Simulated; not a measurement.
**SO2 (sulfur dioxide) at 6 levels**

Wanted: a comparison of 6 runs (B2PLYP/STO-3G, B3LYP/STO-3G, BLYP/STO-3G, PBE0/STO-3G, revPBE/STO-3G, MP2/STO-3G) of SO2 (sulfur dioxide). 

The results are computed with an electronic-structure code.

47 further runs of the same task are left out: 20 that didn't finish, 27 set aside as unsound or not needed.

**Experimental background.**

In its ground state SO$_2$ is a bent molecule with two equivalent, short S–O bonds of multiple-bond character, whose motions are a symmetric stretch $\nu_1$, a bend $\nu_2$ and an antisymmetric stretch $\nu_3$.

For the ground state, FTIR absorption of 1000 µL/L SO$_2$ in SF$_6$ at about atmospheric pressure has its characteristic peak at $1360$ cm$^{-1}$ [2]. The source calls this the symmetrical stretch [2], but the position is that of $\nu_3$; $\nu_1$ lies well below it. The monomer in its stable site in solid argon at 10 K has $\nu_3$ at $1355.0$ cm$^{-1}$ [3], and the small difference may come from the matrix.

Most of the values here are for the excited $\tilde{C}\,^1B_2$ state. Its 0–0 origin, from rotationally resolved UV spectra of earlier work, is $42573.450 \pm 0.004$ cm$^{-1}$ (uncertainties for this state are $2\sigma$) [1]. This origin includes the change in zero-point energy, which puts it roughly 700 cm$^{-1}$ below the difference between the potential minima. The same earlier work gives $\nu_2 = 377.483 \pm 0.004$ cm$^{-1}$, and a Coriolis-deperturbed fit based on earlier data gives $\nu_1 = 960.047 \pm 0.019$ cm$^{-1}$ [1].

IR-UV double resonance fluorescence in a supersonic jet places the $\nu_3$ fundamental at $212.576 \pm 0.006$ cm$^{-1}$ and the deperturbed levels $(0,0,3)$ and $(0,0,5)$ at $890.943 \pm 0.011$ and $1595.795 \pm 0.013$ cm$^{-1}$ [1]. The step from one to three quanta is thus 678 cm$^{-1}$, more than three times the fundamental, so no harmonic ladder describes this mode. Combination levels include $(0,1,1)$ at $582.196 \pm 0.010$ cm$^{-1}$, also deperturbed, and $(1,0,1)$ at $1261.311 \pm 0.007$ cm$^{-1}$ [1].

The effective rotational constants of the $\tilde{C}$ zero-point level, again from earlier work, are $A = 1.15050 \pm 0.00009$, $B = 0.34751 \pm 0.00005$ and $C = 0.26537 \pm 0.00004$ cm$^{-1}$ [1]. With one quantum of $\nu_3$ they become $1.1474 \pm 0.0016$, $0.3444 \pm 0.0005$ and $0.2614 \pm 0.0004$ cm$^{-1}$ [1].

In the absorption band between 190 and 220 nm, trace SO$_2$ in SF$_6$ has a peak at $205.79$ nm, located from the common zero of first-derivative spectra taken with an excimer lamp [4]. It is a single vibronic feature and not a vertical excitation energy.

Double ionisation of an effusive jet by $40.81$ eV photons, followed by electron and ion coincidences, yields O$_2^+$ + S$^+$ with an onset at about $35.3$ eV and peak intensity at about $36.2$ eV [5]. The channel arises from dication states in the region of $^3B_1$, $^1B_1$ and $^1B_2$, and its onset is well above the thermodynamic threshold for ground-state products [5].

Sources

[1] "Observation of b$_2$ symmetry vibrational levels of the SO$_2$ $\tilde{\mbox{C}}$ $^1$B$_2$ state: Vibrational level staggering, Coriolis interactions, and rotation-vibration constants" (2016, arXiv:1604.06817)
[2] "Electrochemical and Infrared Absorption Spectroscopy Detection of SF6 Decomposition Products" (2017, doi:10.3390/s17112627)
[3] "Structure and IR Spectroscopic Properties of HNCO Complexes with SO2 Isolated in Solid Argon" (2021, doi:10.3390/molecules26216441)
[4] "Application of Excimer Lamp in Quantitative Detection of SF6 Decomposition Component SO2" (2021, doi:10.3390/s21248165)
[5] "Abiotic molecular oxygen production -- ionic pathway from sulphur dioxide" (2021, arXiv:2108.12672)

The runs below aren't set against these values.

### 1 The system as given

SO2: 3 atoms, total charge 0, spin state singlet. As SMILES, `O=S=O`. The O3–S2 distance was set to 2.868 Å, away from the relaxed value. At this shape a bond of the SMILES string is far longer than usual.

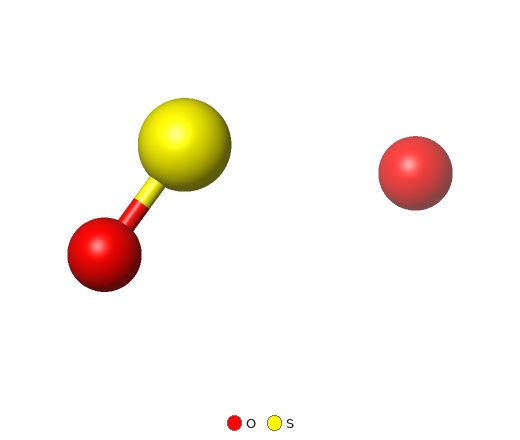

The structure, seen from a chosen angle (oxygen red, sulfur yellow).

### 2 A single-point energy at B2PLYP/STO-3G (run 1)

job.yaml

```yaml
crystal:
  periodic: [false, false, false]
  atoms:
    - {symbol: O, position_ang: [-1.380435, 2.002105, -0.529919]}
    - {symbol: S, position_ang: [-0.130155, 1.743865, 0.123221]}
    - {symbol: O, position_ang: [0.690220, -1.001060, 0.264960]}
basis:
  gaussian:
    orbitals: STO-3G
total_charge: 0
hamiltonian:
  xc: {name: B2PLYP}
correlation:
  frozen_orbitals: {O: 1, S: 5}
accuracy: high
```

Started as:

```console
$ dft run job.yaml --threads 1 --pin off --max-ram 2610MiB --events-out events.jsonl --progress --plain --runs-dir runs
```

The log of the run:

```text
Warning: RAYON_NUM_THREADS=1 ignored (pool sized by the plan → 1); use --threads N
Functional definition: B2PLYP
  name "B2PLYP"
  parameter a = 0.53
  parameter c = 0.27
  exchange = (1 - a)*b88_x + a*exact_x
  correlation = (1 - c)*lyp_c + c*(mp2_os + mp2_ss)
307 factors; integrals over basis functions are off by at most 3.0e-8 eV
mean field evaluation 1: about -14691.4122 eV, gradient 2.9e1 eV
mean field evaluation 2: about -14691.4052 eV, gradient 2.9e1 eV
mean field evaluation 4: about -14629.8774 eV, gradient 1.3e2 eV
mean field evaluation 8: about -14727.2078 eV, gradient 1.3e1 eV
mean field evaluation 16: about -14731.6387 eV, gradient 2.3e-1 eV
mean field evaluation 32: about -14731.8236 eV, gradient 2.6e-8 eV
mean field evaluation 64: about -14730.0366 eV, gradient 1.9e1 eV
mean field evaluation 96: about -14731.7605 eV, gradient 8.3e-1 eV
mean field evaluation 128: about -14731.5773 eV, gradient 6.0e-3 eV
mean field -14731.82360292 eV, -541.3845318186 hartree, gradient 1.2e-8 eV, S^2 0.000000; 10 other end points of the search recorded, 0 dependent functions left out; unrestricted orbitals would lower it
7 core orbitals not correlated: weight in the atoms' cores, before any rotation towards them, 1.000 or more for the frozen orbitals, at most 0.000 for the correlated occupied ones
reference -14731.82361587 eV, -541.3845322945 hartree; 9, 9 occupied and 3, 3 virtual orbitals, 307 factors
second order -4.21418498 eV of doubles, -0.00000000 eV of singles
Total energy: -14732.96144581 eV, -541.4263467736 hartree
```

Wall time 6.3 s (1 thread of AMD EPYC 7R43 (Zen 3), shared host); peak memory 0.11 GiB.

### 3 The energy at B3LYP/STO-3G (run 2)

run.yaml

```yaml
basis:
  gaussian:
    orbitals: STO-3G
crystal:
  periodic: [false, false, false]
  atoms:
    - {symbol: O, position_ang: [-1.380435, 2.002105, -0.529919]}
    - {symbol: S, position_ang: [-0.130155, 1.743865, 0.123221]}
    - {symbol: O, position_ang: [0.690220, -1.001060, 0.264960]}
hamiltonian:
  xc: {name: B3LYP}
accuracy: high
```

Started as:

```console
$ dft run run.yaml --threads 1 --pin off --max-ram 2610MiB --events-out events.jsonl --progress --plain --runs-dir runs
```

The log of the run:

```text
Warning: RAYON_NUM_THREADS=1 ignored (pool sized by the plan → 1); use --threads N
Functional definition: B3LYP
  name "B3LYP"
  parameter a0 = 0.2
  parameter ax = 0.72
  parameter ac = 0.81
  exchange = (1 - a0 - ax)*slater_x + ax*b88_x + a0*exact_x
  correlation = (1 - ac)*vwn_rpa_c + ac*lyp_c
307 factors; integrals over basis functions are off by at most 3.0e-8 eV
mean field evaluation 1: about -14701.6053 eV, gradient 3.3e1 eV
mean field evaluation 2: about -14506.8988 eV, gradient 1.8e1 eV
mean field evaluation 4: about -14630.7631 eV, gradient 1.3e2 eV
mean field evaluation 8: about -14741.6217 eV, gradient 2.2e0 eV
mean field evaluation 16: about -14741.7104 eV, gradient 7.5e-9 eV
mean field evaluation 32: about -14741.5771 eV, gradient 1.4e0 eV
mean field -14741.71040663 eV, -541.7478651536 hartree, gradient 2.6e-8 eV, S^2 0.000000; 4 other end points of the search recorded, 0 dependent functions left out
reference -14741.71042673 eV, -541.7478658920 hartree; 16, 16 occupied and 3, 3 virtual orbitals, 307 factors
Total energy: -14741.71042673 eV, -541.7478658920 hartree
```

It took 1.4 s on 1 thread of AMD EPYC 7R43 (Zen 3), shared host; peak memory 0.1 GiB.

Runs 3 to 5 aren't shown in full; the table further down has their settings and results.

### 4 A single-point energy at MP2/STO-3G (run 6)

in.yaml

```yaml
crystal:
  periodic: [false, false, false]
  atoms:
    - {symbol: O, position_ang: [-1.380435, 2.002105, -0.529919]}
    - {symbol: S, position_ang: [-0.130155, 1.743865, 0.123221]}
    - {symbol: O, position_ang: [0.690220, -1.001060, 0.264960]}
basis:
  gaussian:
    orbitals: STO-3G
accuracy: high
correlation:
  method: mp2
  frozen_orbitals: {O: 1, S: 5}
```

Started as:

```console
$ dft run in.yaml --threads 1 --pin off --max-ram 2610MiB --events-out events.jsonl --progress --plain --runs-dir runs
```

The log of the run, shortened:

```text
Warning: RAYON_NUM_THREADS=1 ignored (pool sized by the plan → 1); use --threads N
Functional definition: HF
  name "HF"
[...]
307 factors; integrals over basis functions are off by at most 3.0e-8 eV
[...]
mean field -14708.84178315 eV, -540.5399655197 hartree, gradient 1.7e-8 eV, S^2 0.000000; 20 other end points of the search recorded, 0 dependent functions left out; unrestricted orbitals would lower it
unrestricted determinant -14712.67546614 eV, -540.6808507712 hartree, S^2 1.9897
7 core orbitals not correlated: weight in the atoms' cores, before any rotation towards them, 1.000 or more for the frozen orbitals, at most 0.000 for the correlated occupied ones
reference -14708.84178315 eV, -540.5399655197 hartree; 9, 9 occupied and 3, 3 virtual orbitals, 307 factors
second order -2.97291820 eV of doubles, -0.00000000 eV of singles
WARN: the method's energy lies above the unrestricted determinant's, so it is not that of the lowest state
Total energy: -14711.81470135 eV, -540.6492182484 hartree
```

Wall time 0.83 s (1 thread of AMD EPYC 7R43 (Zen 3), shared host).

### 5 The series

```csv
run,level,frozen core orbitals,energy (Eh),wall time
1,B2PLYP/STO-3G,7,-541.426347,6.3 s
2,B3LYP/STO-3G,–,-541.747866,1.4 s
3,BLYP/STO-3G,–,-541.746499,3 s
4,PBE0/STO-3G,–,-541.484507,1.5 s
5,revPBE/STO-3G,–,-541.722570,3 s
6,MP2/STO-3G,7,-540.649218,0.83 s
```

### 6 Outcome

| quantity | value |
| --- | --- |
| run 6: total energy | -540.64922 Eh |
| run 6: correlation energy (7 core orbitals frozen) | -109.3 mEh |

What this shows: Totals of different functionals can't be ranked against each other. In runs 1, 6 the log says that unrestricted orbitals would lower the reference, so the values rest on an unstable closed-shell determinant (other closed-shell runs at this shape may share the fault). In runs 1, 2, 3, 4, 5, 6 the basis is minimal, so the values are rough. All runs together took 16 s, the longest 6.3 s.
